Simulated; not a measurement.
# Rb2Ni3S4 (Fmmm): V_Rb, q = 0, part 2 of 3

How does the lattice of Rb2Ni3S4 (Fmmm) respond to V_Rb at charge 0, and which states lie at the filling edge? The model is a cell of 36 host atoms with 1 Rb taken out.

Plane-wave PAW DFT, PBEsol; relaxation and single points of a defect supercell.

So far. Step 2 (Relaxing the atoms, PBEsol): After 100 cycles the residual stands at 0.037, against 0.94 at cycle 51 and a least value of 0.019. The cap of 100 cycles in the input ended the loop.

## (3) Geometry

Level of this step: plane-wave PAW DFT, PBEsol; relaxation of all atoms of a defect supercell.

Random displacements of about 0.05 Å break the site symmetry at the start, so that the relaxation can reach a distorted minimum if there is one. Forces are taken at the zone centre alone. The electron count is odd, so at least one spin is unpaired; this run locks the moment at 1 μB.

Run again with a Fermi–Dirac width of 0.01 eV in place of fixed occupations.

Input file q0_M1.relax_smeared/input.yaml:

```yaml
crystal:
  lattice:
    - [2.90478861, 4.92638662, 0.0]
    - [2.90478861, -4.92638662, 0.0]
    - [-2.90478861, 0.0, -6.80468821]
  atoms:
    - { symbol: Rb, position: [0.34094938, 0.34094938, 0.68189876] }
    - { symbol: Rb, position: [0.65905062, 0.65905062, 0.31810124] }
    - { symbol: Ni, position: [0.0, 0.0, 0.0] }
    - { symbol: Ni, position: [0.5, 0.0, 0.0] }
    - { symbol: Ni, position: [0.0, 0.5, 0.0] }
    - { symbol: S, position: [0.27206653, 0.93666548, 0.20873202] }
    - { symbol: S, position: [0.06333452, 0.72793347, 0.79126798] }
    - { symbol: S, position: [0.93666548, 0.27206653, 0.20873202] }
    - { symbol: S, position: [0.72793347, 0.06333452, 0.79126798] }
  supercell: [2, 2, 1]
  defects: [{ vacancy: 1 }]
basis:
  ecutwfc: 420
  xc_grid: 2
hamiltonian:
  xc: pbesol
kpoints:
  mp_grid: { grid: [1, 1, 1] }
magnetization:
  spin_polarized: true
  initial_magnetization: 1
  spin_locking: { lock_magnetization: hard }
scf:
  occupations: { method: fermi_dirac, width: 0.01 }
  max_iter: 100
output:
  forces: true
  charged_corrections: { epsilon: [8.51, 8.48, 4.74], static_epsilon: [11.03, 10.99, 8.53] }
relax:
  f_tol: 0.01
  max_steps: 80
  random_displacement: { amplitude: 0.05, seed: 1151 }
checkpoint:
  write: "../q0_M1.relax_smeared.run"
  compress: false
  write_wavefunctions: true
  write_every: 100000
```

On the command line:

```sh
dft run input.yaml --threads 4 --pin off --max-ram 6594MiB --backend cpu --events-out ev --progress --plain --runs-dir out
```

Numbers of over 12 decimals in the logs are rounded to 6 here.

What it wrote:

```text
[...]
Crystal: 35 atoms, lattice volume = 779.007 Å³
Basis set: ecut = 420 eV, 15247 PW (Γ), exchange–correlation on 160×160×100 points (8 copies of the dense FFT grid, shifted against one another)
Bands: 226, of which v1, the nominal top of the filled ones, is band 188 counted from 1 (187 counted from 0)
Symmetry: 1 space group operations
k-points: 1
[...]
Starting moments: Σ|m| = 1 μB on 35 of 35 sites
[...]
SCF iter   1: F=—  HF=-106332.234264 eV  |F-HF|=—  |Δ(HF+E_count)|=         —  Δρ=3.17e-2 (↑3.17e-2 ↓2.93e-2)  dr2=2.48e1  dr2_m=9.91e-2  M=1.000 μB ∫|m|=1.021 μB  β_m=0.30  ethr=3.10e-3  ⟨swp⟩=6.0  Hψ=1718  notcnv=0  defer=24
[...]
spin=Collinear: Kerker preconditioning applied to the charge; magnetization (m = ρ↑ − ρ↓) channel mixes plain (no charge-response kernel on spin).
SCF iter   2: F=—  HF=-106344.680830 eV  |F-HF|=—  |Δ(HF+E_count)|=    1.24e1  Δρ=2.26e-2 (↑2.26e-2 ↓2.08e-2)  dr2=1.56e1  dr2_m=5.25e-2  M=1.000 μB ∫|m|=1.017 μB  β_m=0.65  ethr=3.10e-3  ⟨swp⟩=2.0  Hψ=540  notcnv=0  defer=56
[...]
SCF iter  34: F=-106361.347756 eV  HF=-106361.347756 eV  |F-HF|=7.48e-8  |Δ(HF+E_count)|=   1.78e-9  Δρ=2.69e-6 (↑7.49e-7 ↓2.69e-6)  dr2=8.10e-8  dr2_m=9.16e-9  M=1.000 μB ∫|m|=1.122 μB  ethr=4.13e-11  ⟨swp⟩=2.0  Hψ=828  notcnv=0
SCF 1 converged in 34 iterations: F = -106361.347756 eV  dr2 = 8.10e-8
[...]
relax step   1: F+E_penalty+E_count = -106361.34775585 eV  Δ(F+E_penalty+E_count) = +0.000e0 eV  max|allowed force component| = 1.006e0 eV/Å  Δτ_max = 0.0000 Å  (34 SCF iters, dr2 threshold 2.50e-6 eV, accepted)
[... the SCF cycles and remarks between the steps are left out from here to the last step ...]
relax step   2: F+E_penalty+E_count = -106361.66277259 eV  Δ(F+E_penalty+E_count) = -3.150e-1 eV  max|allowed force component| = 6.261e-1 eV/Å  Δτ_max = 0.1212 Å  (14 SCF iters, dr2 threshold 6.33e-5 eV, accepted)
relax step   3: F+E_penalty+E_count = -106361.77363235 eV  Δ(F+E_penalty+E_count) = -1.109e-1 eV  max|allowed force component| = 3.653e-1 eV/Å  Δτ_max = 0.2000 Å  (16 SCF iters, dr2 threshold 2.45e-5 eV, accepted)
relax step   4: F+E_penalty+E_count = -106361.83164240 eV  Δ(F+E_penalty+E_count) = -5.801e-2 eV  max|allowed force component| = 3.795e-2 eV/Å  Δτ_max = 0.0853 Å  (13 SCF iters, dr2 threshold 4.54e-5 eV, accepted)
relax step   5: F+E_penalty+E_count = -106361.83164295 eV  Δ(F+E_penalty+E_count) = -5.561e-7 eV  max|allowed force component| = 3.791e-2 eV/Å  Δτ_max = 0.0000 Å  (7 SCF iters, accepted)
relax step   6: F+E_penalty+E_count = -106361.83413923 eV  Δ(F+E_penalty+E_count) = -2.496e-3 eV  max|allowed force component| = 2.249e-2 eV/Å  Δτ_max = 0.0149 Å  (14 SCF iters, accepted)
relax step   7: F+E_penalty+E_count = -106361.83546610 eV  Δ(F+E_penalty+E_count) = -1.327e-3 eV  max|allowed force component| = 1.800e-2 eV/Å  Δτ_max = 0.0157 Å  (13 SCF iters, dr2 threshold 1.78e-7 eV, accepted)
relax step   8: F+E_penalty+E_count = -106361.83599496 eV  Δ(F+E_penalty+E_count) = -5.289e-4 eV  max|allowed force component| = 9.519e-3 eV/Å  Δτ_max = 0.0091 Å  (13 SCF iters, dr2 threshold 1.14e-7 eV, accepted)
iter 1 solved again at ethr=1.00e-12 eV; its pass at ethr=3.10e-3 eV (dr2=4.07e-10 eV) is discarded
[...]
SCF iter   3: F=-106361.835995 eV  HF=-106361.835995 eV  |F-HF|=6.40e-10  |Δ(HF+E_count)|=  4.51e-10  Δρ=2.61e-7 (↑5.44e-8 ↓2.61e-7)  dr2=8.29e-10  dr2_m=9.59e-11  M=1.000 μB ∫|m|=1.174 μB  ethr=1.00e-12  ⟨swp⟩=1.0  Hψ=913  notcnv=0
SCF 9 converged in 3 iterations: F = -106361.835995 eV  dr2 = 8.29e-10
relax step   9: F+E_penalty+E_count = -106361.83599496 eV  Δ(F+E_penalty+E_count) = -1.310e-9 eV  max|allowed force component| = 9.512e-3 eV/Å  Δτ_max = 0.0000 Å  (3 SCF iters, accepted)
NSCF: frozen V_eff on 1 k-points
the band table was solved once a step of the walk had ended and its energy, with any forces and stress, was formed, with the checks that follow a solve (1818 applications of the Hamiltonian). They found nothing against the state; [...]
SCF converged after 3 iterations
Magnetization: 1.0000 μB (188.0000 up, 187.0000 down)
Absolute magnetization: 1.1726 μB (∫|ρ↑−ρ↓|, with the PAW one-centre terms)
[...]
Per-site moments (μB) at R_I (Å): [(0.000824076, 1.355998), (0.121305, 0.896232), (0.088576, 0.897378), [... 32 left out ...]
Free energy (F): -106361.835995 eV
[...]
Internal energy: -106361.835112 eV  (E = F + TS)
E sigma→0 (E₀):  -106361.835553 eV
Entropy (-TS):   -0.000883 eV (-0.025 meV/atom)
Fermi energy:    6.920306 (↑ 7.419948, ↓ 6.920165) eV
[...]
--- Forces (eV/Å), atoms counted from 1 ---
  atom   1  Rb     0.00051994     0.00124720     0.00238949
  atom   2  Ni     0.00254252     0.00105513    -0.00182762
  atom   3  Ni     0.00725626    -0.00951207    -0.00267591
  atom   4  Ni     0.00324407    -0.00184226     0.00152735
  atom   5  S     -0.00467069    -0.00006134    -0.00375699
  atom   6  S     -0.00551389     0.00387411    -0.00152501
  atom   7  S     -0.00075603     0.00245842     0.00144838
  atom   8  S      0.00341586    -0.00098910     0.00365861
  atom   9  Rb     0.00105336    -0.00177111     0.00227989
  atom  10  Rb    -0.00235065    -0.00095153    -0.00400980
  atom  11  Ni    -0.00139602     0.00151752     0.00176048
  atom  12  Ni    -0.00822058     0.00017117     0.00287544
  atom  13  Ni    -0.00361298    -0.00434251    -0.00241619
  atom  14  S     -0.00140913     0.00084267     0.00482417
  atom  15  S     -0.00162934    -0.00175188     0.00062051
  atom  16  S      0.00224736     0.00034923    -0.00144253
  atom  17  S     -0.00074374     0.00195466     0.00127421
  atom  18  Rb    -0.00192653    -0.00106415    -0.00055569
  atom  19  Rb     0.00086665    -0.00083130    -0.00051627
  atom  20  Ni     0.00706676     0.00279219    -0.00485967
  atom  21  Ni    -0.00256839    -0.00599956     0.00149801
  atom  22  Ni     0.00613603    -0.00006539    -0.00102827
  atom  23  S     -0.00367643     0.00103934     0.00533868
  atom  24  S      0.00073094    -0.00187349    -0.00301736
  atom  25  S      0.00071885     0.00086735    -0.00208530
  atom  26  S     -0.00013851     0.00047892     0.00060713
  atom  27  Rb     0.00266996    -0.00134092    -0.00348365
  atom  28  Rb    -0.00117448     0.00151678     0.00047944
  atom  29  Ni     0.00640030     0.00231087     0.00050990
  atom  30  Ni    -0.00410966    -0.00109571     0.00154184
  atom  31  Ni     0.00210396     0.00942113     0.00129548
  atom  32  S      0.00163357    -0.00013578     0.00181643
  atom  33  S      0.00061444     0.00580551    -0.00356162
  atom  34  S     -0.00131717    -0.00154984    -0.00281883
  atom  35  S     -0.00400412    -0.00252011     0.00384113
  max |Σ_I F_I| component: 5.84e-6 eV/Å
--- Band table (eV) ---
[...]
--- Relaxed structure (9 steps of the walk, 9 accepted, 0 SCFs on fresh bases) ---
  F+E_penalty+E_count = -106361.83599496 eV   max|allowed force component| = 9.512e-3 eV/Å
  atoms:
    - { symbol: Rb, position: [0.183332, 0.184196, 0.660288] }
    - { symbol: Ni, position: [-0.001508, 0.000849, -0.002140] }
    - { symbol: Ni, position: [0.249820, -0.003584, 0.000882] }
    - { symbol: Ni, position: [0.000945, 0.247090, -0.000487] }
    - { symbol: S, position: [0.134780, 0.464577, 0.210766] }
    - { symbol: S, position: [0.032961, 0.363038, 0.792551] }
    - { symbol: S, position: [0.466423, 0.139270, 0.212907] }
    - { symbol: S, position: [0.364598, 0.037069, 0.794186] }
    - { symbol: Rb, position: [0.170021, 0.669438, 0.679242] }
    - { symbol: Rb, position: [0.331252, 0.833023, 0.324931] }
    - { symbol: Ni, position: [0.006707, 0.503752, 0.001749] }
    - { symbol: Ni, position: [0.250101, 0.506382, 0.005911] }
    - { symbol: Ni, position: [0.005502, 0.753841, -0.001058] }
    - { symbol: S, position: [0.135280, 0.971042, 0.207040] }
    - { symbol: S, position: [0.031935, 0.866903, 0.788992] }
    - { symbol: S, position: [0.467877, 0.636984, 0.213461] }
    - { symbol: S, position: [0.364901, 0.533424, 0.799058] }
    - { symbol: Rb, position: [0.670531, 0.172726, 0.684825] }
    - { symbol: Rb, position: [0.830014, 0.330565, 0.319488] }
    - { symbol: Ni, position: [0.493832, -0.000386, 0.003385] }
    - { symbol: Ni, position: [0.744714, -0.001848, -0.000752] }
    - { symbol: Ni, position: [0.500458, 0.254918, 0.006855] }
    - { symbol: S, position: [0.642946, 0.473819, 0.213201] }
    - { symbol: S, position: [0.537770, 0.369234, 0.799304] }
    - { symbol: S, position: [0.962703, 0.132523, 0.206085] }
    - { symbol: S, position: [0.858246, 0.027989, 0.788724] }
    - { symbol: Rb, position: [0.642514, 0.643801, 0.650985] }
    - { symbol: Rb, position: [0.830671, 0.832582, 0.321185] }
    - { symbol: Ni, position: [0.502273, 0.502489, 0.007381] }
    - { symbol: Ni, position: [0.756615, 0.504494, 0.004206] }
    - { symbol: Ni, position: [0.495737, 0.750858, 0.005361] }
    - { symbol: S, position: [0.632996, 0.970687, 0.212156] }
    - { symbol: S, position: [0.525045, 0.862802, 0.792130] }
    - { symbol: S, position: [0.976124, 0.641145, 0.210766] }
    - { symbol: S, position: [0.868503, 0.533850, 0.791053] }
```

It took 2.4 min on 4 threads of Arm Neoverse V2, shared host; peak memory 1.4 GiB.

Relaxation path:

```tsv
step	energy less that of the first step (eV)	largest force component (eV/Å)
1	0.0000	1.0063
2	-0.3150	0.6261
3	-0.4259	0.3653
4	-0.4839	0.0379
5	-0.4839	0.0379
6	-0.4864	0.0225
7	-0.4877	0.0180
8	-0.4882	0.0095
9	-0.4882	0.0095
```

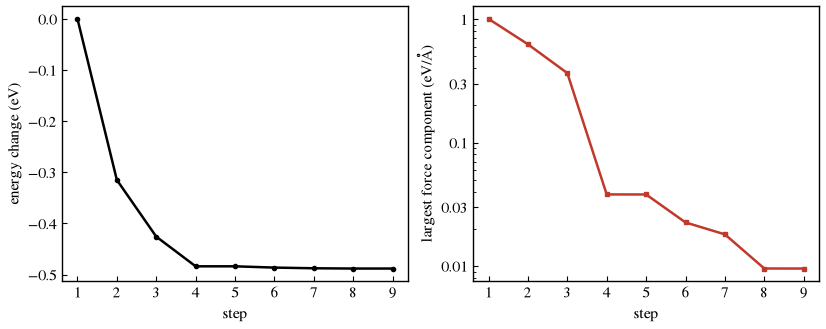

Energy and largest force along the relaxation.

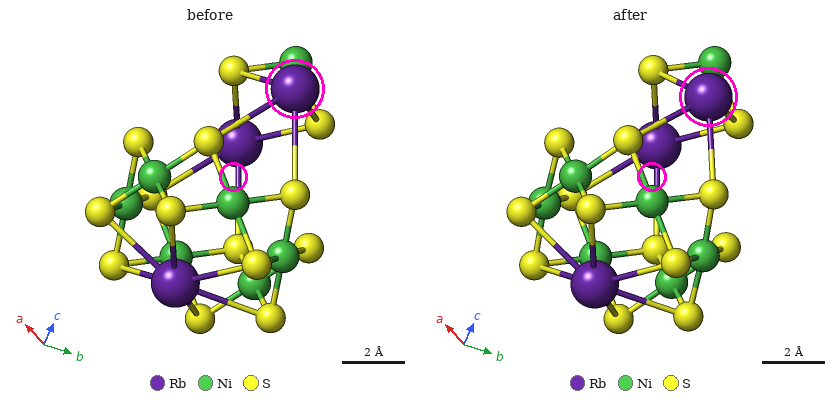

Before and after: the atoms that start within 5 Å of the centre. Rb27, which moves most, is ringed if it is among them. A ring with no atom in it marks the empty centre.

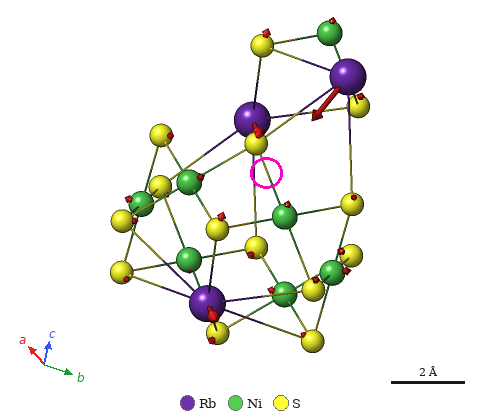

Displacements in the relaxation from the typed sites near the centre, exaggerated, the mean shift taken out; the longest in the cell stands for 0.32 Å. A ring marks the centre wherever it is empty.

The atoms that moved most (Å, from the sites as typed, ahead of the random displacement, the mean shift of all atoms taken out):

```tsv
atom	dx	dy	dz	length
Rb27	-0.232	-0.001	0.215	0.316
Rb1	0.213	0.004	0.151	0.262
S34	0.065	0.038	-0.009	0.076
Ni20	-0.052	-0.045	-0.019	0.071
S24	0.039	0.020	-0.050	0.067
Ni11	0.052	0.041	-0.007	0.067
S33	-0.052	-0.042	-0.001	0.066
S23	0.055	0.026	-0.026	0.066
```

The relaxed structure:

```xyz
35
Lattice="5.8096 9.8528 0.0000 5.8096 -9.8528 0.0000 -2.9048 0.0000 -6.8047" Properties=species:S:1:pos:R:3 pbc="T T T"
Rb    0.2172   -0.0085   -4.4931
Ni    0.0024   -0.0232    0.0146
Ni    1.4280    2.4967   -0.0060
Ni    1.4424   -2.4252    0.0033
S     2.8698   -3.2494   -1.4342
S    -0.0016   -3.2522   -5.3931
S     2.9004    3.2234   -1.4488
S     0.0266    3.2271   -5.4042
Rb    2.9038   -4.9206   -4.6220
Rb    5.8201   -4.9438   -2.2111
Ni    2.9605   -4.8973   -0.0119
Ni    4.3777   -2.5251   -0.0402
Ni    4.4145   -7.3732    0.0072
S     5.8259   -8.2346   -1.4088
S     2.9300   -8.2267   -5.3688
S     5.7987   -1.6662   -1.4525
S     2.8978   -1.6604   -5.4373
Rb    2.9097    4.9048   -4.6600
Rb    5.8144    4.9210   -2.1740
Ni    2.8569    4.8694   -0.0230
Ni    4.3179    7.3557    0.0051
Ni    4.3685    2.4193   -0.0466
S     5.8686    1.6664   -1.4508
S     2.9475    1.6605   -5.4390
S     5.7642    8.1796   -1.4023
S     2.8576    8.1803   -5.3670
Rb    5.5820   -0.0127   -4.4298
Rb    8.7298   -0.0188   -2.1856
Ni    5.8158   -0.0021   -0.0502
Ni    7.3143    2.4841   -0.0286
Ni    7.2266   -2.5137   -0.0365
S     8.7005   -3.3272   -1.4437
S     5.7618   -3.3278   -5.3902
S     8.7834    3.3005   -1.4342
S     5.8492    3.2973   -5.3829
```

The largest force component ends at 0.0095 eV/Å, within the tolerance of 0.01 eV/Å. The energy fell by 0.49 eV, counted from the randomly displaced start.

Neighbours of the ideal centre at the end:

```tsv
atom	distance (Å)
S7	3.302
S5	3.331
S14	3.396
S16	3.414
S23	3.474
S25	3.476
Rb27	3.507
Ni22	3.533
Rb1	3.556
Ni4	3.567
```

(Part 2 of 3 ends here.)

[Logs are printed without paths, hosts, clocks, repeated set-up lines and the standing remarks that a program may print on its own settings, such as how far it seeks lower states.]

[Hosts, paths, dates, database ids (printed as entryN), source tags and the programs' standing remarks are cut or masked in the printed files.]

[A defect's name tells the site on which it was built; relaxed atoms can leave that site.]

[For some hosts the program warned that the k-mesh of the response run may be too coarse for force constants and the static dielectric constant; such warnings are not shown here.]
